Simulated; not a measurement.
# B_Al (−1) in a 54-atom cell of AlN (F-43m), part 2 of 2

Wanted: the geometry of B_Al at charge −1 in AlN (F-43m), and the states that it brings. We take a cell of 54 host atoms with 1 Al taken out and 1 B put in.

Plane-wave PAW DFT, r2SCAN; relaxation and single points of a defect supercell at fixed charge in a uniform background.

So far: The starting structure; Geometry, r2SCAN.

## (2) Geometry, r2SCAN (continued)

Level of this step: plane-wave PAW DFT, r2SCAN; relaxation of all atoms of a defect supercell at fixed charge in a uniform background; PAW set soft_1.

Step by step:

| step | energy less that of the first step (eV) | largest force component (eV/Å) |
| --- | --- | --- |
| 1 | 0.0000 | 2.4255 |
| 2 | -1.8787 | 1.4054 |
| 3 | -2.3725 | 1.0509 |
| 4 | -2.6614 | 0.5622 |
| 5 | -2.5194 | 0.5583 |
| 6 | -2.7048 | 0.1589 |
| 7 | -2.7135 | 0.0488 |
| 8 | -2.7140 | 0.0370 |
| 9 | -2.7141 | 0.0193 |

Relaxation step 5 was tried and not accepted.

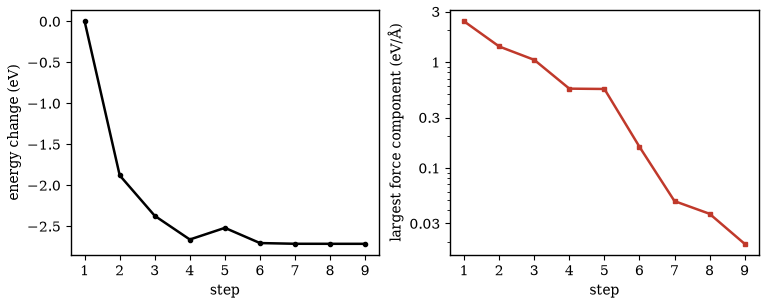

Energy and largest force along the relaxation.

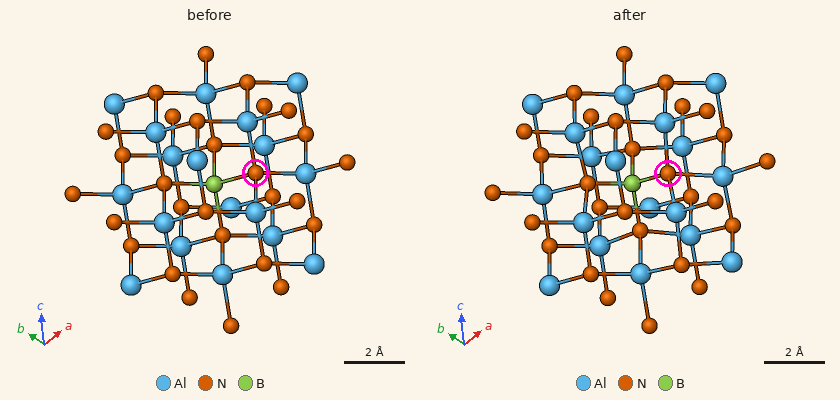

Before and after: the atoms that start within 5 Å of the centre. N30, which moves most, is ringed if it is among them.

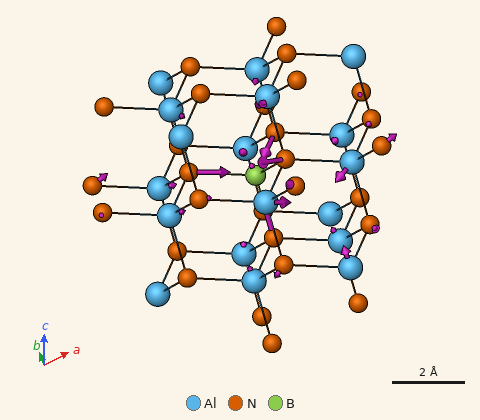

Displacements in the relaxation from the typed sites near the centre, exaggerated, the mean shift taken out; the longest in the cell stands for 0.26 Å.

The atoms that moved most (Å, from the sites as typed, ahead of the random displacement, the mean shift of all atoms taken out):

| atom | dx | dy | dz | length |
| --- | --- | --- | --- | --- |
| N30 | 0.187 | -0.130 | 0.129 | 0.262 |
| N18 | -0.104 | 0.119 | 0.118 | 0.197 |
| N36 | -0.110 | -0.115 | -0.112 | 0.195 |
| N34 | 0.108 | 0.105 | -0.100 | 0.181 |
| Al47 | -0.036 | -0.094 | -0.057 | 0.115 |
| Al29 | -0.033 | 0.053 | 0.089 | 0.108 |
| Al41 | 0.060 | -0.052 | 0.051 | 0.094 |
| Al45 | 0.049 | 0.046 | -0.048 | 0.083 |

The largest force component ends at 0.0193 eV/Å, within the tolerance of 0.02 eV/Å. The energy fell by 2.71 eV, counted from the randomly displaced start.

Neighbours of B35 at the end:

| atom | distance (Å) |
| --- | --- |
| N30 | 1.623 |
| N18 | 1.681 |
| N36 | 1.689 |
| N34 | 1.746 |
| Al25 | 3.008 |
| Al31 | 3.022 |
| Al13 | 3.023 |
| Al5 | 3.039 |
| Al23 | 3.041 |
| Al17 | 3.047 |
| Al53 | 3.049 |
| Al29 | 3.051 |
| Al47 | 3.053 |
| Al21 | 3.082 |
| Al33 | 3.083 |
| Al51 | 3.084 |

## (3) Single point

The relaxed structure is kept and the sampling changed to a 2×2×2 shifted mesh. This run also reports how far each state near the gap is spread, and the spin density at the nuclei.

The sampling is now a 2×2×2 shifted mesh.

The input, qm1_M1.point/input.yaml:

```yaml
crystal:
  checkpoint: "../qm1_M1.relax.run"
  host: checkpoint
total_charge: -1
basis:
  ecutwfc: 500
  xc_grid: 2
hamiltonian:
  xc: r2scan
  pseudopotentials: { kind: paw, paw: { folder: soft_1 } }
kpoints:
  mp_grid: { grid: [2, 2, 2], shift: [0.5, 0.5, 0.5] }
magnetization:
  spin_polarized: true
  initial_magnetization: 1
  spin_locking: { lock_magnetization: hard }
scf:
  occupations: { method: fermi_dirac, width: 0.01 }
  max_iter: 60
output:
  forces: true
  eigenvalues: true
  charged_corrections:
    epsilon: 4.64
    static_epsilon: 8.51
    defect_position: [0.333333, 0.666667, 0.666667]
  eigenstates: { localisation: true }
  populations: true
  efg: {}
  band_densities: [{ bands: [v1, v1] }, { bands: [c1, c1] }]
  write_density: true
  write_potential: true
  volumetric_format: npy
checkpoint:
  read: "../qm1_M1.relax.run"
  write: "../qm1_M1.point.run"
  compress: false
  write_wavefunctions: false
  write_every: 100000
```

Launch:

```sh
$ dft run input.yaml --threads 4 --pin off --max-ram 7536MiB --backend cpu --events-out ev --progress --plain --runs-dir out
```

Numbers of over 12 decimals in the logs are rounded to 6 here.

Log:

```text
[...]
crystal.checkpoint: the structure is that of <dir>, a `relax` run, at its step 9: its result, under r2scan at a charge of -1 e; 54 atoms read, 0 with a starting moment; crystal.structure_sha256 for this input is
[...]
Crystal: 54 atoms, lattice volume = 563.102 Å³
Basis set: ecut = 500 eV, 14331 PW (Γ), exchange–correlation on 144×144×144 points (8 copies of the dense FFT grid, shifted against one another)
Bands: 163, of which v1, the nominal top of the filled ones, is band 109 counted from 1 (108 counted from 0)
Symmetry: 1 space group operations
[...]
k-points: 4 of 8 (time reversal used)
[...]
Stability of the state it starts from, as read at its close in the collinear treatment: not read, because the mixer in use, unlike msr1, does not test its closes by its own steps (another_mixer); its run was given moments
Starting moments: Σ|m| = 1 μB on 54 of 54 sites; this step starts from the density that it was given
[...]
SCF iter  12: F=-24670.081476 eV  HF=-24670.081476 eV  |F-HF|=4.29e-10  |Δ(HF+E_count)|=   4.08e-9  Δρ=4.03e-7 (↑4.03e-7 ↓3.95e-7)  dr2=2.20e-9  dr2_τ=3.06e-11  dr2_m=1.04e-10  M=1.000 μB ∫|m|=1.080 μB  ethr=8.13e-12  ⟨swp⟩=6.2  Hψ=5371  notcnv=0
SCF 1 converged in 12 iterations: F = -24670.081476 eV  dr2 = 2.20e-9
[...]
this state was not tested for a lower state beside it, because the mixer in use, unlike msr1, does not test its closes by its own steps (another_mixer; see scf.mixing.algorithm and scf.lower_state_search)
SCF converged after 12 iterations
Magnetization: 1.0000 μB (109.0000 up, 108.0000 down)
Absolute magnetization: 1.0810 μB (∫|ρ↑−ρ↓|, with the PAW one-centre terms)
[...]
Per-site moments (μB) at R_I (Å): [(0.000907225, 0.779270), (0.000679816, 0.777501), (0.00187214, 0.769312), [... 51 left out ...]
Free energy (F): -24670.081476 eV
[...]
Internal energy: -24670.081476 eV  (E = F + TS)
E sigma→0 (E₀):  -24670.081476 eV
Fermi energy:    10.679903 (↑ 10.812740, ↓ 8.773952) eV
[...]
--- Forces (eV/Å), atoms counted from 1 ---
  atom   1  Al     0.03528662     0.06431164     0.01556315
  atom   2  N     -0.02008661    -0.02928998    -0.01140219
  [... 2 atoms left out ...]
  atom   5  Al    -0.03651774     0.04140758     0.10112010
  [... 7 atoms left out ...]
  atom  13  Al     0.07183491     0.07583740     0.01930161
  [... 4 atoms left out ...]
  atom  18  N     -0.13834133    -0.09378663    -0.05368696
  [... 4 atoms left out ...]
  atom  23  Al    -0.03127816    -0.01481198     0.01939548
  [... 1 atom left out ...]
  atom  25  Al     0.06908621     0.10933969    -0.03934085
  [... 4 atoms left out ...]
  atom  30  N     -0.34012062     0.02898280    -0.07547231
  atom  31  Al     0.06075073     0.04569593     0.03021755
  [... 2 atoms left out ...]
  atom  34  N     -0.03458278    -0.01484612    -0.10448166
  atom  35  B      0.07714164    -0.01727156     0.10236121
  atom  36  N     -0.00224403    -0.00143672    -0.00746552
  [... 18 atoms left out ...]
  max |Σ_I F_I| component: 1.65e-2 eV/Å
--- PAW observables at the nuclei: V_zz in 10²¹ V/m², potentials from the cell's mean, atoms counted from 1 ---
  [... 8 lines on atoms farther from the defect left out ...]
  atom   5  Al V_zz =    +0.446176   η = 0.6017   by run symmetry: allowed
            electrostatic potential = -1230.596358 V   contact ρ = 10108.301005 e/Å³   contact ρ_s (e/Å³): all electrons +0.077085, valence +0.075069
  [... 14 lines on atoms farther from the defect left out ...]
  atom  13  Al V_zz =    +0.658705   η = 0.5241   by run symmetry: allowed
[...]
atom  18  N  V_zz =    +3.244860   η = 0.0648   by run symmetry: allowed
[...]
atom  23  Al V_zz =    +0.466224   η = 0.9135   by run symmetry: allowed
[...]
atom  25  Al V_zz =    +0.949140   η = 0.4873   by run symmetry: allowed
[...]
atom  30  N  V_zz =    +3.398356   η = 0.1579   by run symmetry: allowed
[...]
atom  31  Al V_zz =    +0.686509   η = 0.8276   by run symmetry: allowed
[...]
atom  34  N  V_zz =    +3.340384   η = 0.0141   by run symmetry: allowed
[...]
atom  35  B  V_zz =    +0.353131   η = 0.9743   by run symmetry: allowed
[...]
atom  36  N  V_zz =    +3.248776   η = 0.0620   by run symmetry: allowed
[...]
--- Charged-cell corrections in eV (Makov–Payne, q = -1.000 e, ε = 4.640 of the electrons, 8.510 with the ions) ---
[...]
E_corr1          = +0.542727  (monopole, q²α_M/2εL)
  F Makov-Payne    = n/a  (the rows are of the electrons' constant alone; dft place-levels tells what screens the charge)
[...]
--- Band table (eV; the first three rows and the last of 8) ---
[...]
[... further k-points left out ...]
--- Löwdin populations: 54 sites ---
  site symbol       q [e]    m [muB]
     0     Al      1.9029     0.0098
     1      N      6.0580     0.0020
  [... 2 atoms left out ...]
     4     Al      1.9123     0.0227
  [... 7 atoms left out ...]
    12     Al      1.9099     0.0107
  [... 4 atoms left out ...]
    17      N      5.8588     0.0026
  [... 4 atoms left out ...]
    22     Al      1.9113     0.0208
  [... 1 atom left out ...]
    24     Al      1.9109     0.0115
  [... 4 atoms left out ...]
    29      N      5.8448     0.0344
    30     Al      1.9099     0.0102
  [... 2 atoms left out ...]
    33      N      5.8721     0.0035
    34      B      2.6520     0.0165
    35      N      5.8617     0.0040
  [... 18 atoms left out ...]
  spilling = 0.008309 (of n_electrons = 217.000000)
--- Band densities, each state counted as filled ---
  window                                       electrons  max residual (eV)  cut levels
  bands: [v1, v1]                    1.000000 + 1.000000             3.3e-4           0
  bands: [c1, c1]                    1.000000 + 1.000000             3.8e-4           0
```

Elapsed: 2.2 min, on 4 threads of Arm Neoverse V1, shared host; peak memory 3 GiB; 8.4 min of CPU time.

The column dr2 measures how far the density is from self-consistency, as an energy; F and HF (Harris–Foulkes) agree once it is small.

Under r2SCAN at a 2×2×2 shifted mesh the largest force component on this structure is 0.34 eV/Å, so it isn't at rest in these settings.

States next to the filling edge at the first k-point, on the run's own zero (eigenstates.tsv). The participation number counts the atoms that a state is spread over, of 54; bands count from 0.

| spin | band | energy (eV) | occupation | participation | largest share on | share |
| --- | --- | --- | --- | --- | --- | --- |
| down | 102 | 6.295 | 1.00 | 27.4 | N36 | 0.08 |
| down | 103 | 6.329 | 1.00 | 24.2 | N30 | 0.10 |
| down | 104 | 6.402 | 1.00 | 26.9 | N44 | 0.08 |
| down | 105 | 6.410 | 1.00 | 28.9 | N12 | 0.07 |
| down | 106 | 6.611 | 1.00 | 31.3 | N54 | 0.07 |
| down | 107 | 6.629 | 1.00 | 26.2 | N12 | 0.09 |
| down | 108 | 11.560 | 0.00 | 42.8 | Al47 | 0.06 |
| down | 109 | 11.672 | 0.00 | 44.7 | N20 | 0.04 |
| down | 110 | 11.721 | 0.00 | 49.3 | Al5 | 0.03 |
| down | 111 | 11.775 | 0.00 | 48.2 | Al31 | 0.04 |
| down | 112 | 12.321 | 0.00 | 43.2 | Al47 | 0.04 |
| up | 103 | 6.319 | 1.00 | 24.5 | N18 | 0.09 |
| up | 104 | 6.393 | 1.00 | 26.4 | N44 | 0.08 |
| up | 105 | 6.400 | 1.00 | 29.1 | N12 | 0.07 |
| up | 106 | 6.601 | 1.00 | 31.5 | N54 | 0.07 |
| up | 107 | 6.617 | 1.00 | 26.5 | N12 | 0.09 |
| up | 108 | 10.442 | 1.00 | 15.6 | Al47 | 0.13 |
| up | 109 | 11.623 | 0.00 | 44.3 | Al21 | 0.04 |
| up | 110 | 11.658 | 0.00 | 49.7 | Al5 | 0.03 |
| up | 111 | 11.713 | 0.00 | 48.3 | Al31 | 0.04 |
| up | 112 | 12.043 | 0.00 | 46.2 | Al21 | 0.04 |
| up | 113 | 12.332 | 0.00 | 48.0 | Al31 | 0.03 |

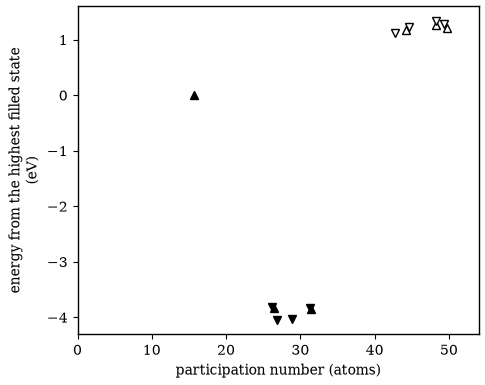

States next to the filling edge at the first k-point: energy against spread. Filled marks are occupied, open marks empty; triangles up and down are the spins.

Under r2SCAN at the first k-point of a 2×2×2 shifted mesh, the highest filled state is spin up, spread over 16 of 54 atoms, and the lowest empty one, 1.12 eV above it, is spin down, spread over 43 of 54 atoms.

Valence electrons by atom (Löwdin), nearest atoms first, with the excess over far atoms of the same element, which can also hold differences between inequivalent host sites (the log counts sites from 0):

| atom | distance from the centre (Å) | electrons | excess |
| --- | --- | --- | --- |
| B35 | 0.02 | 2.652 | - |
| N30 | 1.63 | 5.845 | -0.205 |
| N18 | 1.69 | 5.859 | -0.191 |
| N36 | 1.69 | 5.862 | -0.188 |
| N34 | 1.72 | 5.872 | -0.178 |
| Al25 | 3.03 | 1.911 | -0.004 |
| Al5 | 3.04 | 1.912 | -0.002 |
| Al23 | 3.04 | 1.911 | -0.004 |

The atoms' spheres hold 0.20 of the 1 μB, none over 0.03 μB.

Contact couplings A = (2/3) μ0 ge μB gN μN ρs / (2S h), for each element's most abundant magnetic isotope:

| atom | isotope | distance from the centre (Å) | contact spin density (e/Å³) | A (MHz) |
| --- | --- | --- | --- | --- |
| Al47 | 27Al | 3.05 | 0.203 | 35.1 |
| Al29 | 27Al | 3.05 | 0.151 | 26.0 |
| N30 | 14N | 1.63 | 0.537 | 25.7 |
| N42 | 14N | 4.70 | 0.491 | 23.5 |
| N24 | 14N | 4.71 | 0.479 | 22.9 |
| N46 | 14N | 3.65 | 0.324 | 15.5 |
| N28 | 14N | 3.65 | 0.323 | 15.5 |
| N40 | 14N | 5.67 | 0.295 | 14.1 |
| Al5 | 27Al | 3.04 | 0.0771 | 13.3 |
| Al23 | 27Al | 3.04 | 0.0613 | 10.6 |

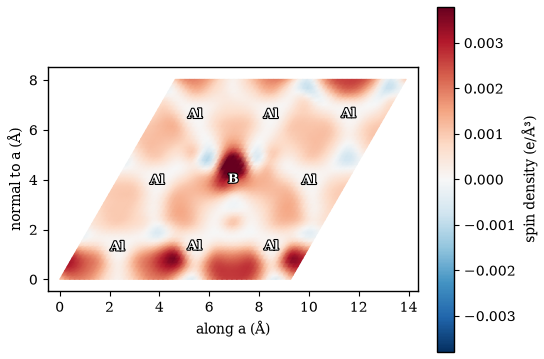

Spin density in the ac plane at fractional y = 0.667, through the centre, with atoms of Al and B within 0.45 Å of it.

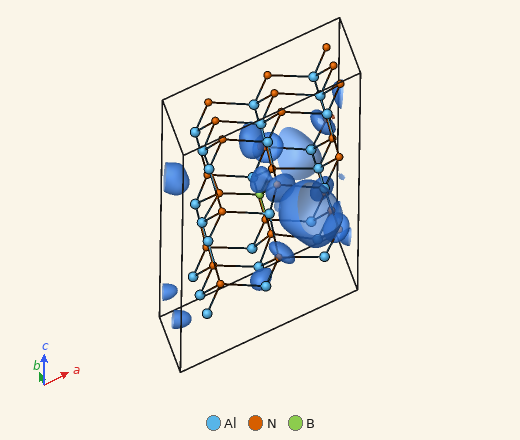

Surfaces of spin density = ±0.01 e/Å³, which hold about 50 % of the integral of its size. The two colours are the two signs.

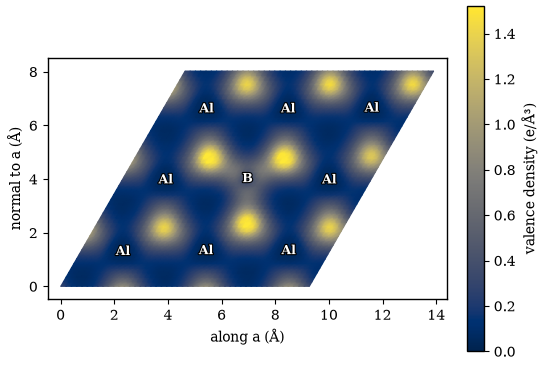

Valence density in the ac plane at fractional y = 0.667, through the centre, with atoms of Al and B within 0.45 Å of it. It is the smooth field of the valence electrons, not physical close to the nuclei.

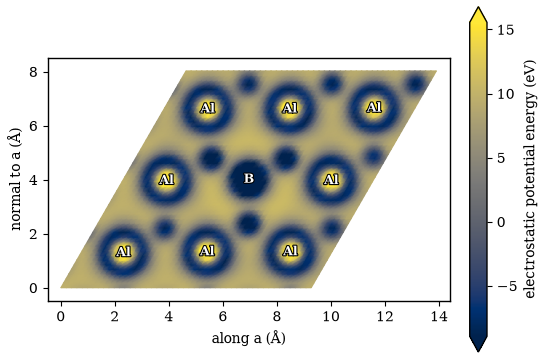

Electrostatic potential energy in the ac plane at fractional y = 0.667, through the centre, with atoms of Al and B within 0.45 Å of it. With pseudopotentials it is smooth inside the atoms' cores, unlike the true potential.

From the caveats of place-levels on the r2SCAN run of this state at a 2×2×2 shifted mesh, each cut to its opening words:

- charge −1 (1 μB): it parts from the run at its places by a charge that spreads by about 1.5 Å along one vector (1.3 Å or more is wide), by its potential at epsilon 4.64, taken [...]
- charge −1 (1 μB): a band-filling correction moves a carrier to the host's band edge, which changes its energy by -0.115 eV
- charge −1 (1 μB): its alignment with the host at atomic sites is doubtful: the mean over the far sites moves by -0.1445 eV from their farther parts to their nearer, more than [...]
- charge −1 (1 μB): the host's ions (past the first shell or, of a walk that freed a part, those that it held) aren't shown at rest: they stand up to 0.114 Å off their sites, 1.64 [...]
- charge −1 (1 μB): flagged: stability check not made

## (4) Outcome

```
charge                                                                 : −1
total moment                                                           : 1.00 μB, locked in the input
energy gained in the first finished relaxation of this state as set up : 2.71 eV, from the randomly displaced start
largest displacement from the ideal sites                              : 0.26 Å
neighbours of B35                                                      : N 1.62, N 1.68, N 1.69, N 1.75, Al 3.01, Al 3.02, Al 3.02, Al 3.04, Al 3.04, Al 3.05, Al 3.05, Al 3.05, Al 3.05, Al 3.08 Å
move of B35 off its site                                               : 0.03 Å
highest filled state at the first k-point                              : spin up, spread over 16 of 54 atoms
lowest empty state at the first k-point                                : 1.12 eV above it, spin down, spread over 43 of 54 atoms
```

**Reading.** At charge −1 the cell relaxes by 2.71 eV from its start (a figure that depends in part on that start) in its first finished relaxation; after the last one (r2SCAN) atoms stand up to 0.26 Å from the ideal sites; at the first k-point the highest filled state is spread over 16 of 54 atoms and the lowest empty one lies 1.12 eV above it. place-levels (r2SCAN) holds charge −1 at 1 μB, and puts (0/−1) at 4.70 eV (with band filling) above the valence top, with a gap of 3.92 eV. The energy fell by 2.714 eV from the randomly displaced start; against the sites as typed, N30 ends farthest off, by 0.26 Å, once the mean shift is taken out. Against a neutral run at the same places, place-levels reads the difference in charge as wide (1.50 Å where it is widest against the cell, wide from 1.31 Å); the carrier so read can be that of either run. Under r2SCAN at a 2×2×2 shifted mesh, the place-levels run that reads this state adds a band-filling term of -0.12 eV, which it does where it finds carriers beyond a band edge of the host. Under r2SCAN the spin or a carrier reads as spread out; as far as it is, those hyperfine couplings shrink as the cell grows and aren't those of a centre alone. Limits: r2SCAN makes the gap too small and tends to spread out bound carriers; force components of up to 0.34 eV/Å remain in a run at the final settings.

[Logs are printed without paths, hosts, clocks, repeated set-up lines and the standing remarks that a program may print on its own settings, such as how far it seeks lower states.]

[Hosts, paths, dates, database ids (printed as entryN), source tags and the programs' standing remarks are cut or masked in the printed files.]

[A defect's name tells the site on which it was built; relaxed atoms can leave that site.]

[For some hosts the program warned that the k-mesh of the response run may be too coarse for force constants and the static dielectric constant; such warnings are not shown here.]
